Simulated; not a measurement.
# Y on the Zn site in ZnO: how the atoms around it move

Y on the Zn site in ZnO, a crystal with space group P6₃mc: charge state −1, in a supercell of 72 atoms whose total spin moment was set to 2 μB. The atoms were relaxed with r²SCAN.

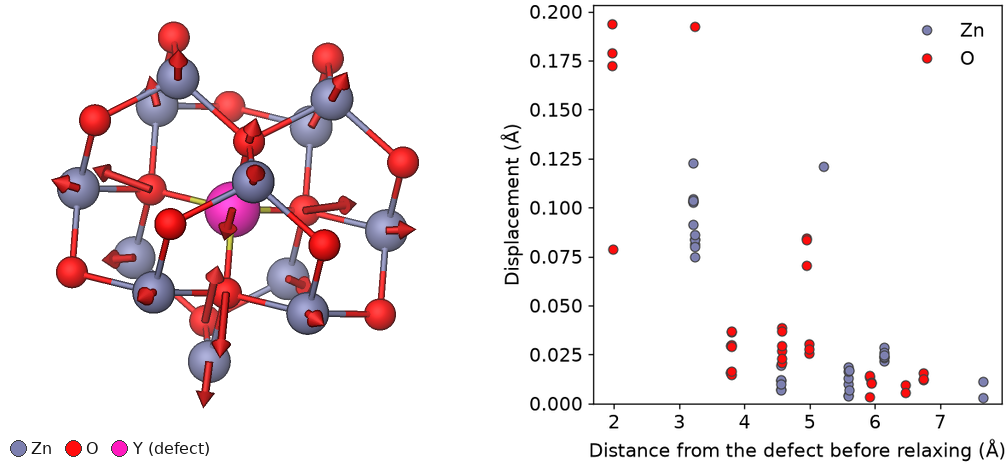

Left: the surroundings of the defect before relaxing, with arrows 8 times as long as the displacements. Right: how far each other atom moves.

The nearest neighbours of the Y atom are four O. Their distance from it grows from 1.97 to 2.13 Å on average. Y itself leaves the site's centre by 0.10 Å. The largest displacement of another atom is 0.19 Å; beyond 4.9 Å, half the shortest distance between a defect and its periodic image, no atom moves by more than 0.13 Å.

Measured cost: 12 min on 4 threads of Arm Neoverse V1, shared host (relaxation of atoms, r2SCAN, spin-polarised, YZn35O36, 72 atoms, charge -1, k-mesh 1×1×1, cutoff 500 eV).
